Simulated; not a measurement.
**What other settings do to the phonons of EuO (Fm-3m)**

Wanted: the effect of changed and faulty phonon settings on EuO (Fm-3m).

Program: an electronic-structure code. Level of theory: DFT PBEsol+U, scalar-relativistic, plane waves, PAW. Results are calculated unless marked as measured.

### 1. The structure

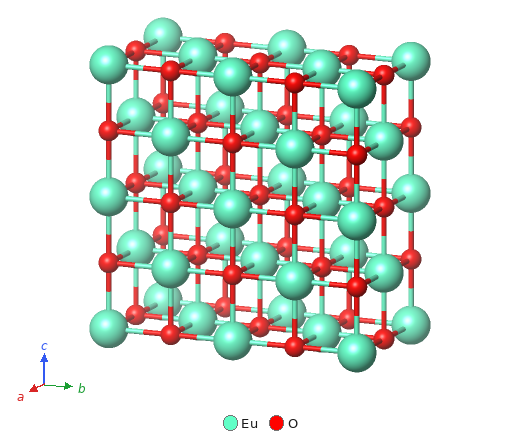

The starting structure, seen slightly off an axis (europium green, oxygen red). 1×2×2 cells are drawn. This picture shows the conventional cell, with its axes. Some periodic images of atoms are drawn too.

Structure file:

```cif
data_structure
_symmetry_space_group_name_H-M 'Fm-3m'
_symmetry_Int_Tables_number 225
_cell_length_a 5.0835
_cell_length_b 5.0835
_cell_length_c 5.0835
_cell_angle_alpha 90.000
_cell_angle_beta 90.000
_cell_angle_gamma 90.000
_cell_volume 131.37
loop_
_atom_site_label
_atom_site_type_symbol
_atom_site_symmetry_multiplicity
_atom_site_Wyckoff_symbol
_atom_site_fract_x
_atom_site_fract_y
_atom_site_fract_z
_atom_site_occupancy
Eu1 Eu 4 a 0.00000 0.00000 0.00000 1
O1 O 4 b 0.50000 0.00000 0.00000 1
```

### 2. Modes at Γ

The cell comes from relaxations at this level that are not shown. The zone centre comes first: it holds the modes that light can see, as far as symmetry allows. No field response is asked, since the mesh shows no gap.

Contents of input.yaml:

```yaml
crystal:
  lattice:
    - [0.0, 2.5417709283, 2.5417709283]
    - [2.5417709283, 0.0, 2.5417709283]
    - [2.5417709283, 2.5417709283, 0.0]
  atoms:
    - { symbol: Eu, position: [0.0, 0.0, 0.0], spin: 7.4 }
    - { symbol: O, position: [0.5, 0.5, 0.5] }
kpoints:
  mp_grid: { grid: [16, 16, 16] }
hamiltonian:
  xc: pbesol
  hubbard: { sites: [{ species: Eu, l: f, u_eff: 6.0 }] }
scf:
  occupations: { method: gaussian, width: 0.15 }
  convergence: { dr2_threshold: 1.0e-10 }
output:
  eigenvalues: true
  populations: true
magnetization:
  spin_polarized: true
phonons:
  method: dfpt
```

The run is started by

```sh
$ dft run input.yaml --threads 4 --pin off --max-ram 14336MiB --backend cpu --events-out ev --progress --plain --runs-dir out
```

Numbers of over 12 decimals in the logs are rounded to 6 here.

The program printed:

```text
Eu: projections on atomic orbitals take those of the free atom [Kr 4d10] 4f7 5s2 5p6 5d0 6s2, of charge +0.00 (hamiltonian.pseudopotentials.projection_atoms); the dataset's partial waves leave at most 1.0e-3 of an orbital's norm unspanned inside its sphere
O: projections on atomic orbitals take those of the free atom [He] 2s2 2p4, of charge +0.00 (hamiltonian.pseudopotentials.projection_atoms); the dataset's partial waves leave at most 1.9e-8 of an orbital's norm unspanned inside its sphere
Engine: dft, x86_64-unknown-linux-gnu
Pseudopotentials: kind: paw
Pseudopotential: Eu, paw, valence charge 17, recommended cutoff 420 eV (normal), Eu.paw
Pseudopotential: O, paw, valence charge 6, recommended cutoff 420 eV (normal), O.paw
Functional definition: PBEsol
  exchange = pbesol_x
  correlation = pbesol_c
Crystal: 2 atoms, lattice volume = 32.843 Å³
Basis set: ecut = 420 eV, 645 PW (Γ), exchange–correlation on 50×50×50 points (8 copies of the dense FFT grid, shifted against one another)
Bands: 22, of which v1, the nominal top of the filled ones, is band 12 counted from 1 (11 counted from 0)
Symmetry: 48 space group operations
Space group: Fm-3m (ITA 225), of the structure as read, at distance tolerance 3.2e-5 Å
Magnetic group: BNS 225.116 (UNI 1618), of the structure as read, at distance tolerance 3.2e-5 Å
k-points: 145 of 4096
Non-local potential: Eu, projectors of the file, l = 0: 3, l = 1: 2, l = 2: 2, l = 3: 3
Non-local potential: O, projectors of the file, l = 0: 2, l = 1: 2, l = 2: 1
PAW form: soft (Blöchl's): semilocal exchange-correlation on the pseudo side does not see the compensation charge
PAW frozen core: Eu, regenerated for the run's functional, and the local potential with it (the file was generated under x = pbe(κ = 0.804, μ = 0.219515), c = pbe(β = 0.066725))
PAW frozen core: O, regenerated for the run's functional, and the local potential with it (the file was generated under x = pbe(κ = 0.804, μ = 0.219515), c = pbe(β = 0.066725))
PAW one-centre angular grid: Eu, 590 points (default); XC on 64 Gauss nodes
PAW one-centre angular grid: O, 110 points (default); XC on 64 Gauss nodes
Initial density: superposition of atomic densities (chi_scale 0.1, normalization cell)
Initial wavefunctions: pseudopotential atomic-orbital guess
Functional: x = pbesol(κ = 0.804, μ = 0.123457), c = pbesol(β = 0.046)
Initial density: handed on by an earlier stage of this run
SCF 1 converged in 9 iterations: F = -9227.999198 eV  dr2 = 1.99e-11
  greatest PAW one-centre occupation: 1.000 electrons in one spin orbital (limit 2), on the Eu atom at site 0 (counted from 0), in its partial waves of l = 0
Bands: 20, of which v1, the nominal top of the filled ones, is band 12 counted from 1 (11 counted from 0)
k-points: 349 of 4096 (irreducible under 8 space group operations, time reversal used)
Initial density: read from a saved state, or passed on in memory by an earlier SCF of this step, an earlier step, the calling program or the single point that the run made first
Stability of the state it starts from, as read at its close in the collinear treatment: not read negative (Ritz values of 1 − χ₀K, real part plus size of imaginary part, from 0.70 to 0.96, by its mixing steps under the symmetry group of the SCF that read it); nothing settles its magnetic order
Starting moments: Σ|m| = 7.4 μB on 1 of 2 sites; this step starts from the density that it was given
iter 1 solved again at ethr=7.28e-9 eV; its pass at ethr=3.10e-3 eV (dr2=1.67e-6 eV) is discarded
SCF iter   1: F=—  HF=-9227.999198 eV  |F-HF|=—  |Δ(HF+E_count)|=         —  Δρ=4.33e-7 (↑4.33e-7 ↓1.72e-7)  dr2=9.07e-11  dr2_m=1.25e-11  M=7.000 μB ∫|m|=7.212 μB  β_m=0.30  ethr=7.28e-9  ⟨swp⟩=4.3  Hψ=114541  notcnv=0
preconditioner: auto → Kerker (q_TF=auto, 2.571 Å⁻¹)  [metal: Δε(μ)=0.104 eV  Ē_g=15.276 eV  σ=0.150 eV  W_gap=0.35  n_scr=14 (ndim 8)  ℏωp=29.7 eV  f_vac=0.000  D(μ)=0.04/eV (n_scr^D=0)]
spin=Collinear: Kerker preconditioning applied to the charge; magnetization (m = ρ↑ − ρ↓) channel mixes plain (no charge-response kernel on spin).
SCF iter   2: F=-9227.999198 eV  HF=-9227.999198 eV  |F-HF|=1.46e-11  |Δ(HF+E_count)|=   7.21e-8  Δρ=2.07e-7 (↑2.06e-7 ↓2.07e-7)  dr2=1.78e-11  dr2_m=7.44e-12  M=7.000 μB ∫|m|=7.212 μB  ethr=1.00e-12  ⟨swp⟩=9.4  Hψ=76428  notcnv=0
SCF 2 converged in 2 iterations: F = -9227.999198 eV  dr2 = 1.78e-11
DFPT response loops at Γ: preconditioner auto → Kerker (q_TF=auto, 2.571 Å⁻¹) (partly filled bands, converged f_vac=0.000); β = 1.00, the filter's whole step (`scf.mixing.beta` (0.30) is not read by the response loops under this deck's `scf.mixing.preconditioner`; to damp them name `kerker` or `kerker_dos`, under which they read `scf.mixing.beta`, and type it under 1.00, their step now; both keys bind the ground state too); Broyden in place of MSR1
SCF converged after 2 iterations
Magnetization: 7.0000 μB (15.0000 up, 8.0000 down)
Absolute magnetization: 7.2117 μB (∫|ρ↑−ρ↓|, with the PAW one-centre terms)
Spin contamination: 0.0150 ħ² per cell (⟨S²⟩ above its minimum at these occupations)
Per-site moments (μB) at R_I (Å): [(6.728196, 1.048481), (-0.090928, 1.048481)]
Free energy (F): -9227.999198 eV
Harris-Foulkes:  -9227.999198 eV  (|F-HF|=1.46e-11)
Internal energy: -9227.998752 eV  (E = F + TS)
E sigma→0 (E₀):  -9227.998975 eV
Entropy (-TS):   -0.000446 eV (-0.223 meV/atom)
Fermi energy:    13.236790 eV
--- Per-component energies (eV) ---
  E_band       = 62.640504
  E_kinetic    = 528.673884
  E_local      = -1923.651148  (includes V_loc(G=0)·N_el)
  E_nonlocal   = 528.404201
  E_hartree    = 755.167324
  E_xc         = -250.325396
  E_vxc        = -297.943261  (∫ρ·V_xc dr)
  E_hubbard    = 0.266450  (on-site DFT+U / exact-exchange correction)
  E_vhub       = -20.329105  (the Hubbard potential's part of the band-sum identity)
  E_paw        = -6441.905959  (= ΣΔE_a)
  E_vpaw       = -262.851282  (= ΣTr[D̂ρ^β])
  E_aug_tail   = 0.002427  (compensation charges beyond the density's cutoff)
  E_ewald      = -2425.252653
  E_core_change = 0.622119  (= ΣΔE_core)
  E_smearing   = -0.000446  (= −TS)
  E_closure    = -0.000000  (closes the sum)
  Σ components = -9227.999198   (vs F -9227.999198, Δ=0.00e0)
--- Band table (eV; the first three rows and the last of 698) ---
  k-point 0 ↑: bands = [... 8 lower, 11.8266, 12.3430, 12.3430, 12.3430, 13.1463, 13.1463, 13.1463, 14.3038, ... 4 higher]
  k-point 1 ↑: bands = [... 8 lower, 11.8323, 12.3275, 12.3275, 12.3435, 13.0526, 13.0911, 13.0911, 14.5413, ... 4 higher]
  k-point 2 ↑: bands = [... 8 lower, 11.8495, 12.2860, 12.2860, 12.3446, 12.8706, 12.9492, 12.9492, 15.1253, ... 4 higher]
  k-point 348 ↓: bands = [... 8 lower, 17.0032, 17.0032, 20.0838, 22.4933, 22.5633, 22.5633, 22.8983, 22.9263, ... 4 higher]
Occupation matrices written to <dir>
--- Phonons (Γ-DFPT): 2 representative perturbations + reference, on 349 of 4096 k-points (Σ response iterations 21) ---
  k mesh reduced under 8 symmetry operations, with k and −k counted as one. Each operation leaves every solved perturbation unchanged. A smaller set is not considered because the run has a Hubbard term
  ASR residual: 1.961e-4 → 0.000e0 eV/Å²; symmetrization residual: 8.067e-8 eV/Å²
  ASR residual per site (eV/Å²): 1.54e-4 1.96e-4
  Γ frequencies (cm⁻¹): 0.00 0.00 0.00 170.38 170.38 170.38
  non-analytic LO–TO correction: not included (Born effective charges unavailable; polar crystals: no LO–TO splitting at Γ)
--- Löwdin populations: 2 sites ---
  site symbol       q [e]    m [muB]
     0     Eu     16.4538     7.1065
     1      O      6.5150    -0.1105
  spilling = 0.001357 (of n_electrons = 23.000000)
```

It took 45 s on 4 threads of Intel Xeon Platinum 8559C (Emerald Rapids), shared host; peak memory 1.3 GiB; 2.6 min of CPU time.

This step gave:

| Quantity | Value |
| --- | --- |
| magnetization | 7.000 μB |
| absolute magnetization | 7.212 μB |
| site moments | 6.728, -0.09093 μB |
| volume per atom | 16.42 Å³ |
| gap on the k-mesh | 0 eV |
| sum-rule residual before enforcement | 1.96e-4 eV/Å² |
| point group | m-3m |
| highest optical mode at the zone centre (no LO-TO term) | 170.4 cm⁻¹ |
| lowest optical zone-centre mode | 170.4 cm⁻¹ |

Patterns of degenerate modes are one choice out of their space. Modes at Γ, with each element's share of the kinetic energy:

```csv
mode,frequency (cm⁻¹),symmetry,Eu %,O %
1,0.0,acoustic,90,10
2,0.0,acoustic,90,10
3,0.0,acoustic,90,10
4,170.4,T1u,10,90
5,170.4,T1u,10,90
6,170.4,T1u,10,90
```

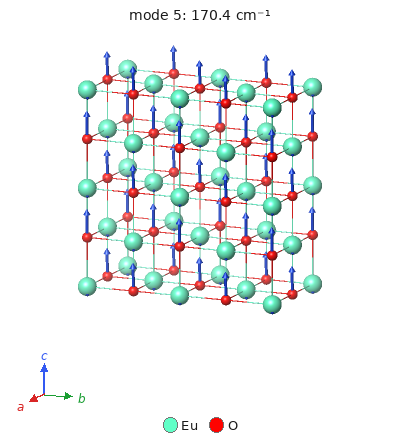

Displacement patterns of mode 5 at Γ; arrows are exaggerated. 1×2×2 conventional cells are drawn. Some periodic images of atoms are drawn too.

Before it was imposed, the acoustic sum rule was missed by 2.0e-4 eV/Å². Small misses are needed for a sound result but don't prove that mesh and cutoff are converged. The lowest optical mode is real, 170 cm⁻¹.

### 3. The dispersion

Stability and thermal properties need the whole zone. Linear response on a 4×4×4 q mesh gives force constants as far as a supercell of that size would.

input.yaml: that of step 2 with these lines changed.

```diff
@@ -23 +23,8 @@
   method: dfpt
+  qmesh: [4, 4, 4]
+  temperatures: { t_max: 1000, t_step: 50 }
+  qpath:
+    path:
+      - [[0.0, 0.0, 0.0], [0.5, 0.0, 0.5], [0.625, 0.25, 0.625]]
+      - [[0.375, 0.375, 0.75], [0.0, 0.0, 0.0], [0.5, 0.5, 0.5], [0.5, 0.25, 0.75], [0.5, 0.0, 0.5]]
+    npoints: 10
```

The program printed:

```text
[...]
Crystal: 2 atoms, lattice volume = 32.843 Å³
Basis set: ecut = 420 eV, 645 PW (Γ), exchange–correlation on 50×50×50 points (8 copies of the dense FFT grid, shifted against one another)
Bands: 22, of which v1, the nominal top of the filled ones, is band 12 counted from 1 (11 counted from 0)
Symmetry: 48 space group operations
[...]
k-points: 145 of 4096
[...]
SCF 1 converged in 9 iterations: F = -9227.999198 eV  dr2 = 1.99e-11
[...]
Bands: 20, of which v1, the nominal top of the filled ones, is band 12 counted from 1 (11 counted from 0)
k-points: 349 of 4096 (irreducible under 8 space group operations, time reversal used)
[...]
SCF iter   2: F=-9227.999198 eV  HF=-9227.999198 eV  |F-HF|=1.46e-11  |Δ(HF+E_count)|=   7.21e-8  Δρ=2.07e-7 (↑2.06e-7 ↓2.07e-7)  dr2=1.78e-11  dr2_m=7.44e-12  M=7.000 μB ∫|m|=7.212 μB  ethr=1.00e-12  ⟨swp⟩=9.4  Hψ=76428  notcnv=0
SCF 2 converged in 2 iterations: F = -9227.999198 eV  dr2 = 1.78e-11
[...]
SCF iter   1: F=—  HF=-9227.999198 eV  |F-HF|=—  |Δ(HF+E_count)|=         —  Δρ=1.98e-7 (↑1.98e-7 ↓1.05e-7)  dr2=1.43e-11  dr2_m=4.36e-12  M=7.000 μB ∫|m|=7.212 μB  β_m=0.30  ethr=7.48e-9  ⟨swp⟩=4.3  Hψ=47625  notcnv=0
eigensolver tolerance schedule: the retry pair's looser diagonalisation over-reported the residual by 119964.03 of it (diagonalisation noise at 0.41 of the residual, at the tolerance the schedule requests for it); recorded, not acted on — ethr = c·dr2/N_el stays at c = 1.0e-1
[...]
SCF iter   2: F=-9227.999198 eV  HF=-9227.999198 eV  |F-HF|=2.36e-11  |Δ(HF+E_count)|=   4.77e-8  Δρ=2.48e-7 (↑2.48e-7 ↓2.28e-7)  dr2=2.84e-11  dr2_m=8.46e-12  M=7.000 μB ∫|m|=7.212 μB  ethr=1.00e-12  ⟨swp⟩=6.0  Hψ=20524  notcnv=0
SCF 3 converged in 2 iterations: F = -9227.999198 eV  dr2 = 2.84e-11
phonons: the bands overlap, so this run is a metal and interpolates without the dipole-dipole term. If the crystal is really an insulator or semiconductor, its LO-TO splitting is missing
[...]
NSCF: frozen V_eff on 145 k-points
[...]
DFPT response loops at q = (0, 0, 0.25) (fractional): preconditioner auto → Kerker (q_TF=auto, 2.571 Å⁻¹) (partly filled bands, converged f_vac=0.000); β = 1.00, the filter's whole step (`scf.mixing.beta` (0.30) is not read by the response loops under this deck's `scf.mixing.preconditioner`; to damp them name `kerker` or `kerker_dos`, under which they read `scf.mixing.beta`, and type it under 1.00, their step now; both keys bind the ground state too); Anderson in place of MSR1
[...]
SCF converged after 2 iterations
Magnetization: 7.0000 μB (15.0000 up, 8.0000 down)
Absolute magnetization: 7.2117 μB (∫|ρ↑−ρ↓|, with the PAW one-centre terms)
[...]
Per-site moments (μB) at R_I (Å): [(6.728196, 1.048481), (-0.090928, 1.048481)]
Free energy (F): -9227.999198 eV
[...]
Internal energy: -9227.998752 eV  (E = F + TS)
E sigma→0 (E₀):  -9227.998975 eV
Entropy (-TS):   -0.000446 eV (-0.223 meV/atom)
Fermi energy:    13.236790 eV
[...]
--- Band table (eV; the first three rows and the last of 698) ---
  k-point 0 ↑: bands = [... 8 lower, 11.8266, 12.3430, 12.3430, 12.3430, 13.1463, 13.1463, 13.1463, 14.3038, ... 4 higher]
  k-point 1 ↑: bands = [... 8 lower, 11.8323, 12.3275, 12.3275, 12.3435, 13.0526, 13.0911, 13.0911, 14.5413, ... 4 higher]
  k-point 2 ↑: bands = [... 8 lower, 11.8495, 12.2860, 12.2860, 12.3446, 12.8706, 12.9492, 12.9492, 15.1253, ... 4 higher]
  k-point 348 ↓: bands = [... 8 lower, 17.0032, 17.0032, 20.0838, 22.4933, 22.5633, 22.5633, 22.8983, 22.9263, ... 4 higher]
Occupation matrices written to <dir>
[...]
ASR residual: 1.961e-4 → 0.000e0 eV/Å²; symmetrization residual: 8.067e-8 eV/Å²
  ASR residual per site (eV/Å²): 1.54e-4 1.96e-4
  Γ frequencies (cm⁻¹): 0.00 0.00 0.00 170.38 170.38 170.38
--- Phonons (arbitrary-q DFPT): 8 irreducible q on the 4×4×4 mesh ---
  q = [0.0000, 0.0000, 0.0000] (star 1, of the zone-centre solve; hermiticity 1.04e-7, symmetrization 1.56e-12): 0.00 0.00 0.00 170.38 170.38 170.38
  q = [0.0000, 0.0000, 0.2500] (star 8, 2 solved perturbations in 2176 linear systems a pass and spin channel, the states on 816 of 4096 k-point pairs; hermiticity 2.76e-10, symmetrization 1.41e-12): 60.21 60.21 117.03 242.44 242.44 387.33
[...]
sum rule: each row above includes the acoustic sum rule's correction from the zone centre's row sums; it moved no ω² by more than (1.83 cm⁻¹)²
  mesh force constants: q→R imaginary residual 9.01e-19; ASR residual 1.961e-4 → 0.000e0 eV/Å²; symmetrization residual 1.776e-15 eV/Å²
  interpolated dispersion: 62 rows × 6 modes
  density of states and harmonic sums: on the 24×24×24 q-mesh, interpolated from the force constants of a 4×4×4 supercell (no non-analytic term)
  largest difference from the sums on the solved wave vectors: F 1.17e-2 eV, S 1.57e-5 and C_V 4.02e-6 eV/K
  zero-point energy: 0.072223 eV/cell   skipped modes (ω ≤ 0): 3   left out of the sums: 3.62e-5 of the cell's modes: C_V's classical limit lies that fraction below 3 k_B per atom; for a crystal, a wire or a layer, F and S can be off by more, and a phonons.interpolated_qmesh denser along its periods is the remedy for the sampling
--- Löwdin populations: 2 sites ---
  site symbol       q [e]    m [muB]
     0     Eu     16.4538     7.1065
     1      O      6.5150    -0.1105
  spilling = 0.001357 (of n_electrons = 23.000000)
```

Elapsed: 12 min, on 4 threads; peak memory 11 GiB.

In the SCF lines HF is the Harris–Foulkes energy and dr2 the Hartree energy of the density residual, in eV; the loop may stop once dr2 is under the threshold and the program's other checks hold. Hψ counts applications of the Hamiltonian.

Numbers from this step:

- lowest frequency on the path: 0 cm⁻¹
- highest frequency on the path or at a solved wavevector: 412.2 cm⁻¹
- mean frequency: 194.2 cm⁻¹
- Debye temperature (second moment): 406 K
- logarithmic mean frequency: 166.8 cm⁻¹
- lowest mode on the q mesh (acoustic modes at Γ apart): 60.21 cm⁻¹
- zero-point energy per atom: 36.11 meV
- heat capacity at 300 K: 22.87 J/(mol atoms K)
- vibrational entropy at 300 K: 31.60 J/(mol atoms K)

Frequencies (cm⁻¹) solved at each irreducible wavevector; negative means imaginary. Frequencies by wavevector, by row:

```csv
q in reciprocal lattice units,star,mode 1,mode 2,mode 3,mode 4,mode 5,mode 6
0 0 0,1,0,0,0,170.4,170.4,170.4
0 0 0.25,8,60.2,60.2,117,242.4,242.4,387.3
0 0 -0.5,4,77.3,77.3,168.6,288.8,288.8,400.5
0 0.25 0.25,6,69.8,69.8,120.4,204.6,204.6,361
0 0.25 -0.5,24,88.2,103.9,146,252.5,272.4,338.4
0 0.25 -0.25,12,77.4,101.4,144.1,243.6,282.9,373.9
0 -0.5 -0.5,3,96.1,96.1,142.6,203.2,203.2,273.7
0.25 -0.5 -0.25,6,112.9,123.1,123.1,255.2,255.2,311.3
```

Symmetry leaves 8 wavevectors to solve. The lowest mode among them, the acoustic zeros apart, lies at q = (0, 0, 0.25) and is real, 60.2 cm⁻¹.

(Part 1 of 2 ends here.)

[Logs are printed without paths, hosts, clocks, repeated set-up lines and the standing remarks that a program may print on its own settings, such as how far it seeks lower states.]

[Hosts, paths, dates, database ids (printed as entryN), source tags and the programs' standing remarks are cut or masked in the printed files.]
